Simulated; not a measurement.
Single-point calculation of Ni$_{4}$Si$_{4}$N

- system: Ni$_{4}$Si$_{4}$N (slab, 9 atoms in the cell)
- method: DFT, PBE, plane waves, PAW, no spin polarisation

The structure derives from an entry of the Crystallography Open Database. Figures and captions count atoms from 1; the log counts them from 0 in places.

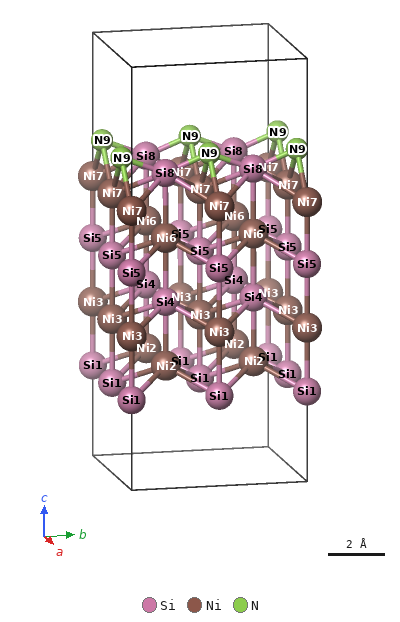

Figure 1. The structure as given in the input (ball-and-stick view of the 2 × 2 repeat of the cell, with the vacuum cut short, seen slightly off an axis; atoms are numbered from 1 in the order of the input). An atom can appear more than once, as a periodic image.

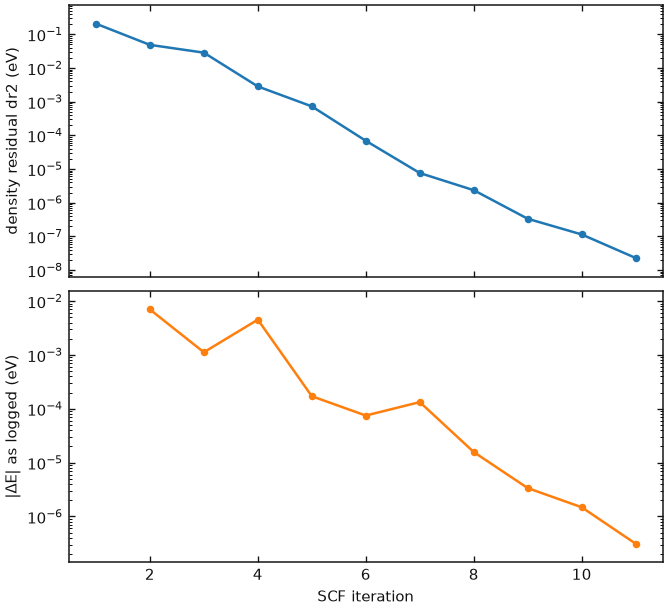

Figure 2. Convergence of the self-consistent field: density residual dr2 and size of the energy change against the SCF iteration. The residual falls at every step.

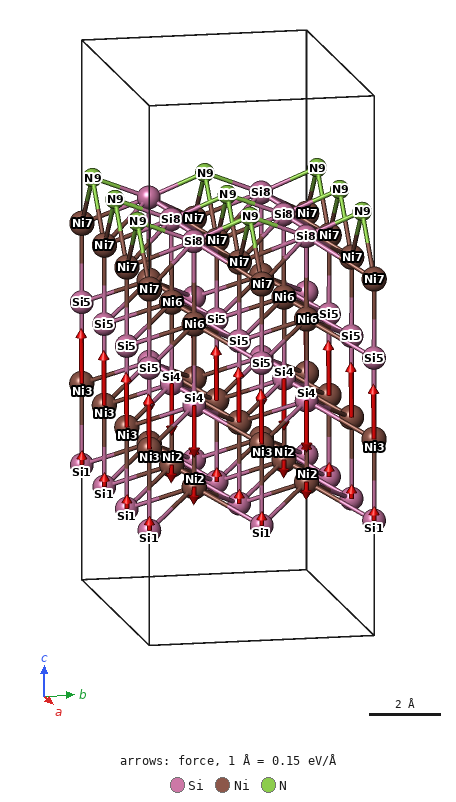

Figure 3. Forces on the atoms as red arrows (ball-and-stick view of the 3 × 2 repeat of the cell, with the vacuum cut short, seen slightly off an axis; atoms are numbered from 1 in the order of the input); the smallest are left out. The largest act on Ni3 (0.24 eV/Å); Si4 (0.23 eV/Å); Ni2 (0.08 eV/Å). The geometry is not a stationary point of this energy.

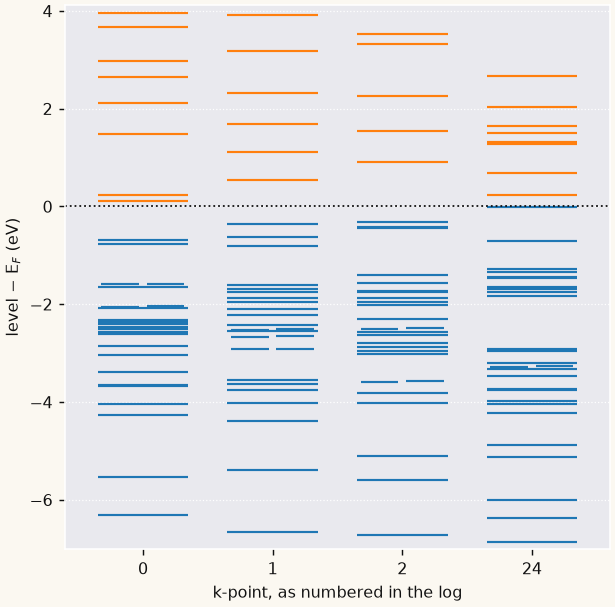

Figure 4. Kohn–Sham levels near the Fermi level (dotted) at the few k-points that the log prints; levels within 0.02 eV of each other stand side by side. The system is metallic on the full mesh.

The input and output of the run follow.

## The input
```yaml
crystal:
  lattice:
    - [3.055283566, 0.0, 0.0]
    - [0.0, 3.2583147222, 0.0]
    - [0.0, 0.0, 26.941752504]
  atoms:
    - { symbol: Si, position: [0.0, 0.0, 0.3154954377] }
    - { symbol: Ni, position: [0.5, 0.5, 0.3479186673] }
    - { symbol: Ni, position: [0.0, 0.0, 0.4030481656] }
    - { symbol: Si, position: [0.5, 0.5, 0.4354713951] }
    - { symbol: Si, position: [0.0, -0.000515742, 0.4904763593] }
    - { symbol: Ni, position: [0.5, 0.4994795962, 0.5232109109] }
    - { symbol: Ni, position: [0.0, 0.0011261019, 0.5753605705] }
    - { symbol: Si, position: [0.5, 0.4951892291, 0.6123393811] }
    - { symbol: "N", position: [0.5, 0.9944630337, 0.636433337] }
basis:
  ecutwfc: 420
kpoints:
  mp_grid: { grid: [9, 9, 1] }
hamiltonian:
  xc: pbe
scf:
  occupations: { method: gaussian, width: 0.1 }
  algorithm: density_mixing
output:
  forces: true
  eigenvalues: true
efield:
  axis: 3
  dipole_correction: true
  ramp_width: 0.04
```

Launch command:
```bash
dft run input.yaml --threads 2 --pin off --max-ram 5120MiB --backend cpu --events-out ev --progress --plain --runs-dir out
```

## Output
```
Engine: dft, aarch64-unknown-linux-gnu
Pseudopotentials: kind: paw
Pseudopotential: Si, paw, valence charge 4, recommended cutoff 420 eV (normal), Si.paw
Pseudopotential: Ni, paw, valence charge 18, recommended cutoff 420 eV (normal), Ni.paw
Pseudopotential: N, paw, valence charge 5, recommended cutoff 420 eV (normal), N.paw
Functional definition: PBE
  parameter kappa = 0.804
  parameter beta = 0.06672455060314922
  exchange = pbe_x(kappa = kappa, mu = beta*pi^2/3)
  correlation = pbe_c(beta = beta)
Crystal: 9 atoms, lattice volume = 268.207 Å³
Basis set: ecut = 420 eV, 5247 PW (Γ), exchange–correlation on 48×48×384 points (8 copies of the dense FFT grid, shifted against one another)
Bands: 56, of which v1, the nominal top of the filled ones, is band 47 counted from 1 (46 counted from 0)
Symmetry: 2 space group operations
Space group: Pm (ITA 6), of the structure as read, at distance tolerance 6.4e-5 Å
k-points: 25 of 81 (time reversal used)
Non-local potential: Si, projectors of the file, l = 0: 2, l = 1: 2, l = 2: 2
Non-local potential: Ni, projectors of the file, l = 0: 3, l = 1: 2, l = 2: 3, l = 3: 1
Non-local potential: N, projectors of the file, l = 0: 2, l = 1: 2, l = 2: 1
PAW form: soft (Blöchl's): semilocal exchange-correlation on the pseudo side does not see the compensation charge
PAW one-centre angular grid: Si, 110 points (default); XC on 64 Gauss nodes
PAW one-centre angular grid: Ni, 590 points (default); XC on 64 Gauss nodes
PAW one-centre angular grid: N, 110 points (default); XC on 64 Gauss nodes
Initial density: superposition of atomic densities (neutral atoms: chi_scale 0, normalization atom), corrected by the library's trained network
Initial wavefunctions: pseudopotential atomic-orbital guess
Functional: x = pbe(κ = 0.804, μ = 0.2195149727645171), c = pbe(β = 0.06672455060314922)
SCF iter   1: F=—  HF=-26287.404938 eV  |F-HF|=—  |Δ(HF+E_count)|=         —  Δρ=5.82e-3  dr2=2.07e-1  ethr=1.77e-3  p=-0.022 e·Å  D=-1.47e-2 V/Å  ΔV_dip=0.40 eV  dr2_dipole=2.66e-2  V_vac-E_F(+/−)=5.02/4.62 eV  ⟨swp⟩=11.2  Hψ=7624  notcnv=0  defer=6
efield: sawtooth ramp at fractional position 0.9560 (placed from the atoms, in the widest stretch of the axis that holds none; the zero of the levels goes with the place), width 0.0400; the density the first Hamiltonian is built on has a dipole p = -0.022 e·Å; the dipole correction subtracts the counter field D = -1.47e-2 V/Å, which shifts the + side's vacuum level by +0.40 eV against the − side's; the planar-averaged density in the ramp window peaks in size at 1.1e-5 e/Å³
preconditioner: auto → LDOS  [metal: Δε(μ)=0.071 eV  Ē_g=6.889 eV  σ=0.100 eV  W_gap=0.37  n_scr=58 (ndim 8)  ℏωp=17.7 eV  f_vac=0.570  D(μ)=4.46/eV (n_scr^D=14)  β→1.0]
SCF iter   2: F=—  HF=-26287.397941 eV  |F-HF|=—  |Δ(HF+E_count)|=   7.00e-3  Δρ=4.07e-3  dr2=4.86e-2  ethr=2.22e-4  p=-0.039 e·Å  D=-2.65e-2 V/Å  ΔV_dip=0.71 eV  dr2_dipole=4.94e-3  V_vac-E_F(+/−)=5.35/4.64 eV  ⟨swp⟩=2.2  Hψ=2451  notcnv=0  defer=77
SCF iter   3: F=—  HF=-26287.396817 eV  |F-HF|=—  |Δ(HF+E_count)|=   1.12e-3  Δρ=3.91e-3  dr2=2.85e-2  ethr=5.22e-5  p=-0.039 e·Å  D=-2.60e-2 V/Å  ΔV_dip=0.70 eV  dr2_dipole=5.04e-4  V_vac-E_F(+/−)=5.33/4.63 eV  ⟨swp⟩=2.6  Hψ=2583  notcnv=0  defer=77
SCF iter   4: F=—  HF=-26287.392296 eV  |F-HF|=—  |Δ(HF+E_count)|=   4.52e-3  Δρ=6.58e-4  dr2=2.83e-3  ethr=3.06e-5  p=-0.040 e·Å  D=-2.68e-2 V/Å  ΔV_dip=0.72 eV  dr2_dipole=5.92e-4  V_vac-E_F(+/−)=5.34/4.62 eV  ⟨swp⟩=2.6  Hψ=2329  notcnv=0  defer=77
SCF iter   5: F=—  HF=-26287.392467 eV  |F-HF|=—  |Δ(HF+E_count)|=   1.71e-4  Δρ=3.64e-4  dr2=7.24e-4  ethr=3.05e-6  p=-0.040 e·Å  D=-2.72e-2 V/Å  ΔV_dip=0.73 eV  dr2_dipole=1.80e-4  V_vac-E_F(+/−)=5.34/4.61 eV  ⟨swp⟩=1.8  Hψ=1737  notcnv=0  defer=77
SCF iter   6: F=—  HF=-26287.392542 eV  |F-HF|=—  |Δ(HF+E_count)|=   7.48e-5  Δρ=1.91e-4  dr2=6.89e-5  ethr=7.78e-7  p=-0.041 e·Å  D=-2.75e-2 V/Å  ΔV_dip=0.74 eV  dr2_dipole=2.73e-6  V_vac-E_F(+/−)=5.35/4.61 eV  ⟨swp⟩=1.9  Hψ=1865  notcnv=0  defer=77
SCF iter   7: F=—  HF=-26287.392675 eV  |F-HF|=—  |Δ(HF+E_count)|=   1.33e-4  Δρ=5.87e-5  dr2=7.60e-6  ethr=7.41e-8  p=-0.041 e·Å  D=-2.75e-2 V/Å  ΔV_dip=0.74 eV  dr2_dipole=4.77e-7  V_vac-E_F(+/−)=5.35/4.61 eV  ⟨swp⟩=2.1  Hψ=1973  notcnv=0  defer=59
SCF iter   8: F=—  HF=-26287.392691 eV  |F-HF|=—  |Δ(HF+E_count)|=   1.57e-5  Δρ=3.04e-5  dr2=2.35e-6  ethr=8.17e-9  p=-0.041 e·Å  D=-2.75e-2 V/Å  ΔV_dip=0.74 eV  dr2_dipole=3.60e-8  V_vac-E_F(+/−)=5.34/4.60 eV  ⟨swp⟩=2.0  Hψ=1987  notcnv=0  defer=59
SCF iter   9: F=—  HF=-26287.392694 eV  |F-HF|=—  |Δ(HF+E_count)|=   3.36e-6  Δρ=1.09e-5  dr2=3.33e-7  ethr=2.53e-9  p=-0.041 e·Å  D=-2.75e-2 V/Å  ΔV_dip=0.74 eV  dr2_dipole=2.34e-9  V_vac-E_F(+/−)=5.34/4.60 eV  ⟨swp⟩=1.8  Hψ=1657  notcnv=0  defer=59
SCF iter  10: F=—  HF=-26287.392696 eV  |F-HF|=—  |Δ(HF+E_count)|=   1.48e-6  Δρ=7.31e-6  dr2=1.14e-7  ethr=1.08e-10  p=-0.041 e·Å  D=-2.75e-2 V/Å  ΔV_dip=0.74 eV  dr2_dipole=1.77e-9  V_vac-E_F(+/−)=5.34/4.60 eV  ⟨swp⟩=16.0  Hψ=7588  notcnv=0
SCF iter  11: F=-26287.392696 eV  HF=-26287.392696 eV  |F-HF|=6.77e-8  |Δ(HF+E_count)|=   3.11e-7  Δρ=2.98e-6  dr2=2.28e-8  ethr=1.08e-10  p=-0.041 e·Å  D=-2.75e-2 V/Å  ΔV_dip=0.74 eV  dr2_dipole=9.53e-13  V_vac-E_F(+/−)=5.34/4.60 eV  ⟨swp⟩=7.1  Hψ=5421  notcnv=0
SCF 1 converged in 11 iterations: F = -26287.392696 eV  dr2 = 2.28e-8
  greatest PAW one-centre occupation: 1.001 electrons in one spin orbital (limit 2), on the Ni atom at site 6 (counted from 0), in its partial waves of l = 1
SCF converged after 11 iterations
Free energy (F): -26287.392696 eV
Harris-Foulkes:  -26287.392696 eV  (|F-HF|=6.77e-8)
Internal energy: -26287.369397 eV  (E = F + TS)
E sigma→0 (E₀):  -26287.381047 eV
Entropy (-TS):   -0.023299 eV (-2.589 meV/atom)
Fermi energy:    2.539117 eV
Dipole field:    D = -0.027496 V/Å  (p = -0.040755 e·Å, saw-weighted, corrected)
Work function:   Φ+ = 5.3441 eV   Φ− = 4.6033 eV
Levels:          The Fermi level and band energies are counted from a zero that moves with the ramp; work functions are not
--- Per-component energies (eV) ---
  E_band       = -2382.721656
  E_kinetic    = 1435.422704
  E_local      = -168034.247608  (includes V_loc(G=0)·N_el)
  E_nonlocal   = 2694.484582
  E_hartree    = 82187.187075
  E_xc         = -623.635507
  E_vxc        = -705.736203  (∫ρ·V_xc dr)
  E_paw        = -8705.417020  (= ΣΔE_a)
  E_vpaw       = -2146.766781  (= ΣTr[D̂ρ^β])
  E_aug_tail   = 0.002298  (compensation charges beyond the density's cutoff)
  E_efield     = 0.000560  (sawtooth field / dipole correction)
  E_vefield    = -0.277198  (∫n·V_field dr)
  E_ewald      = 64758.833519
  E_smearing   = -0.023299  (= −TS)
  E_closure    = 0.000000  (closes the sum)
  Σ components = -26287.392696   (vs F -26287.392696, Δ=0.00e0)
--- Forces (eV/Å), atoms counted from 1 ---
  atom   1  Si     0.00000000     0.00115409     0.06453453
  atom   2  Ni     0.00000000    -0.00244213    -0.08067381
  atom   3  Ni     0.00000000    -0.00295255     0.24218989
  atom   4  Si     0.00000000    -0.00037408    -0.22792485
  atom   5  Si     0.00000000     0.00013790     0.00080731
  atom   6  Ni     0.00000000     0.00126789     0.00918639
  atom   7  Ni     0.00000000    -0.00044246    -0.01060973
  atom   8  Si     0.00000000     0.00239432     0.00101611
  atom   9  N      0.00000000     0.00125933     0.00150405
  max |Σ_I F_I| component: 2.99e-5 eV/Å
--- Band table (eV; the first three rows and the last of 25) ---
  k-point 0: bands = ["-101.2561", "-101.2337", "-100.9058", "-100.8871", "-61.7877", "-61.7477", "-61.6243", "-61.6019", "-61.5671", "-61.5664", "-61.3945", "-61.3670", "-61.3286", "-61.2823", "-61.2780", "-61.2092", "-14.4357", "-10.7831", "-8.1650", "-6.7942", "-5.1376", "-3.7678", "-2.9859", "-1.7301", "-1.4940", "-1.1344", "-1.1082", "-0.8433", "-0.4912", "-0.3156", "-0.0660", "-0.0360", "0.0395", "0.0821", "0.1387", "0.1756", "0.2258", "0.4558", "0.4913", "0.5084", "0.8854", "0.9517", "0.9614", "1.7689", "1.8600", "2.6611", "2.7702", "4.0141", "4.6539", "5.1906", "5.5162", "6.2040", "6.5006", "6.8959", "7.4337", "7.4818"]
  k-point 1: bands = ["-101.2561", "-101.2337", "-100.9058", "-100.8871", "-61.7877", "-61.7478", "-61.6249", "-61.6018", "-61.5677", "-61.5663", "-61.3951", "-61.3667", "-61.3285", "-61.2824", "-61.2785", "-61.2093", "-14.3349", "-10.6180", "-8.0016", "-6.6769", "-5.3005", "-4.1210", "-2.8577", "-1.8508", "-1.4896", "-1.2159", "-1.0835", "-1.0036", "-0.3828", "-0.3784", "-0.1270", "-0.1084", "-0.0085", "0.0226", "0.0422", "0.1146", "0.3188", "0.4358", "0.5851", "0.6592", "0.7934", "0.8453", "0.9381", "1.7360", "1.9077", "2.1907", "3.0713", "3.6627", "4.2309", "4.8502", "5.7101", "6.4547", "6.7709", "7.1446", "7.3931", "7.7189"]
  k-point 2: bands = ["-101.2560", "-101.2336", "-100.9058", "-100.8871", "-61.7877", "-61.7479", "-61.6264", "-61.6015", "-61.5692", "-61.5661", "-61.3968", "-61.3661", "-61.3281", "-61.2825", "-61.2800", "-61.2094", "-14.0549", "-10.1269", "-7.5283", "-6.6026", "-5.8588", "-4.1779", "-3.0508", "-2.5585", "-1.4875", "-1.2833", "-1.0434", "-1.0316", "-0.4874", "-0.4178", "-0.3268", "-0.2612", "-0.0969", "-0.0205", "0.0394", "0.0484", "0.2330", "0.5327", "0.5942", "0.6764", "0.7798", "0.8151", "0.9665", "1.1275", "2.1015", "2.1261", "2.2289", "3.4479", "4.0903", "4.8059", "5.8570", "6.0608", "7.1323", "7.4680", "7.7779", "8.0817"]
  k-point 24: bands = ["-101.2554", "-101.2329", "-100.9052", "-100.8865", "-61.7862", "-61.7461", "-61.6282", "-61.6137", "-61.5770", "-61.5700", "-61.3978", "-61.3661", "-61.3277", "-61.2920", "-61.2812", "-61.2188", "-12.8716", "-6.9287", "-5.6970", "-5.0137", "-4.3140", "-3.8273", "-3.4729", "-2.5946", "-2.3346", "-1.6751", "-1.4980", "-1.4437", "-1.2221", "-1.2012", "-0.9296", "-0.7885", "-0.7432", "-0.7249", "-0.6527", "-0.4123", "-0.3799", "0.7056", "0.7872", "0.8573", "0.8825", "1.0756", "1.0995", "1.1917", "1.2516", "1.8393", "2.5284", "2.7784", "3.2208", "3.8110", "3.8578", "4.0483", "4.1868", "4.5805", "5.2115", "6.7574"]
```

## Key numbers

- outcome: converged
- electrons treated: 93
- free energy: −26287.3927 eV
- Fermi energy: 2.539 eV
- gap on the k-point mesh: none (metallic)
- largest force (length of the vector): 0.242 eV/Å
- hardware: 2 threads of Arm Neoverse V2, 24 GiB of memory available, shared host
- wall time: 23 s (CPU time 46 s)
- peak memory: 0.63 GiB

## Remarks

Settings chosen away from the usual ones: scf.algorithm set to density_mixing. The run has no spin polarisation, so a magnetic state may lie lower.
